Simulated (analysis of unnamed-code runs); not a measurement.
# Zn_Al in Al₂O₃: formation energy and charge states

Zn on an Al site (Zn_Al) in Al₂O₃ (R3̄c), in a supercell of 80 atoms. The total energies were computed with PBEsol in Quantum ESPRESSO. Formation energies are given with chemical potentials of the pure elements. For Al that is the Al-rich limit. Other conditions shift all charge states alike, by an amount that depends on the compounds of Zn too. Each straight piece belongs to one charge state, whose charge is the slope; dots mark the transition levels.

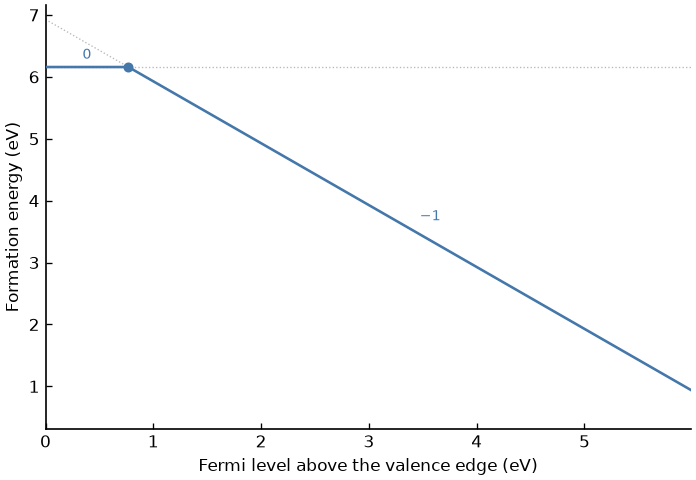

**Which charge state is the lowest with the Fermi level 2.4 eV above the valence edge, and what does the defect cost there?** −1, at 4.53 eV.

**Where is the level ε(0/−1)?** 0.77 eV above the valence edge, which is 5.22 eV below the conduction edge.

**Does it act as a donor or an acceptor when the Fermi level is in the middle of the gap?** As an acceptor: it is negatively charged.

Charge states from 0 to −1 were run. The corrections for finite cell size reach 0.13 eV. The gap of 5.99 eV is that of PBEsol, which is as a rule too small; with a hybrid functional levels can move by an eV or more too. Zn is taken from the pure element. If one of its compounds is more stable under these conditions, the defect costs more, by the same amount in every charge state.

Measured cost of this study's runs, whether or not they are used above (Quantum ESPRESSO's pw.x and pp.x, relaxation of atoms and post-processing, Al31ZnO48, 80 atoms, cutoff 544.2 eV), all on 8 MPI ranks of Arm Neoverse V2, shared host:

| level | charge | wall time |
| --- | --- | --- |
| PBEsol | -1 | 5.3 min |
| PBEsol, spin-polarised | 0 | 11 min |
